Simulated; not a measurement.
# Phonon dispersion of Ta

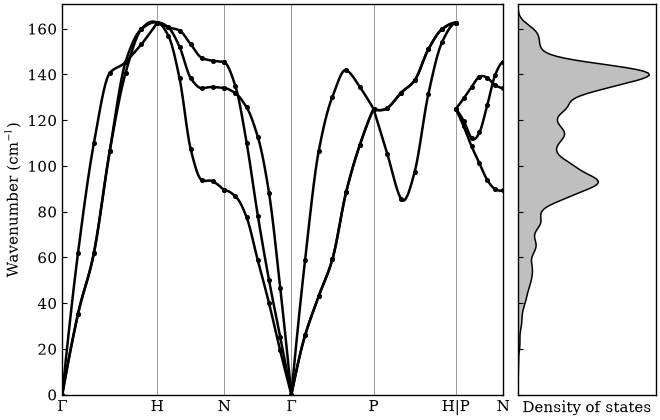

Ta (space group Im3̄m, No. 229), a = 3.316 Å. The plot shows phonons computed with PBE by linear response on an 8 × 8 × 8 mesh of wavevectors (a plane-wave cutoff of 420 eV and 24 × 24 × 24 k-points), at the computed lattice constants. The density of states is smoothed a little. Dots mark the points of the path between which the lines are smooth curves.

There is one atom in the primitive cell, so all three branches are acoustic. On the lines shown the spectrum ends at 163 cm⁻¹, at H. Half of the modes lie below 117 cm⁻¹, and the density of states is highest near 140 cm⁻¹. Along Γ–P, for example, the two lowest branches coincide: they are the transverse acoustic pair, which reaches 125 cm⁻¹ at P.

| point | frequencies (cm⁻¹) |
| --- | --- |
| Γ | 0.0 (3×) |
| H | 163 (3×) |
| N | 89.3, 134, 146 |
| P | 125 (3×) |

Run time: 9 min on 1 × NVIDIA GB200 (shared by up to 2 runs) with 16 threads of Arm Neoverse V2, shared host (DFPT phonons and electron-phonon coupling, PBE, Ta, 1 atom, k-mesh 24×24×24, cutoff 420 eV, q-mesh 8×8×8, dense mesh 44×44×44).
